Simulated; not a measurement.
# Counting the atoms in a cell of TiO₂

TiO₂, orthorhombic, space group Pbcn (No. 60); a = 4.546 Å, b = 5.514 Å and c = 4.895 Å. Cell and atoms were relaxed with r²SCAN.

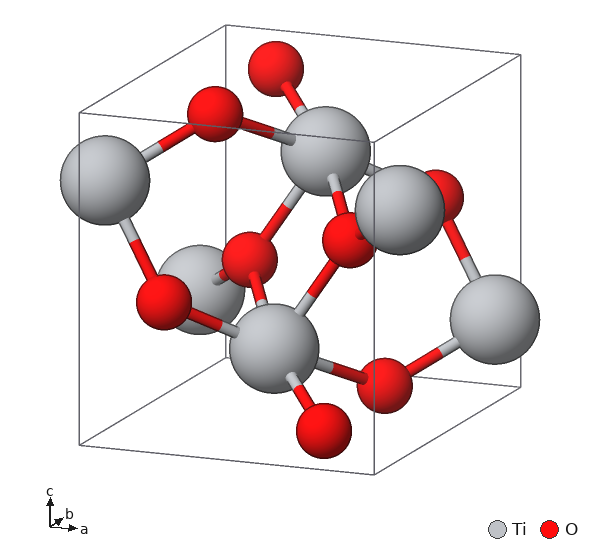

The picture shows more atoms than one cell owns: a corner is shared by eight cells, an edge by four and a face by two. That gives:

| element | place | drawn | share of each | atoms |
| --- | --- | --- | --- | --- |
| Ti | on a face | 4 | 1/2 | 2 |
| Ti | inside | 2 | 1 | 2 |
| O | inside | 8 | 1 | 8 |

So the cell holds 4 Ti and 8 O, which is four formula units of TiO₂.

Its volume is 122.69 Å³ and the atoms in it weigh 319.46 u, so the density is 319.46 × 1.6605 / 122.69 = 4.32 g/cm³.

This is not the usual form of TiO₂, which has the space group P4₂/mnm.

Cost of the run (cell relaxation, r2SCAN, TiO2, 12 atoms, k-mesh 6×5×6, cutoff 500 eV): 5.3 s of wall time on 1 × NVIDIA GB200 (shared by up to 2 runs) with 32 threads of Arm Neoverse V2, shared host.
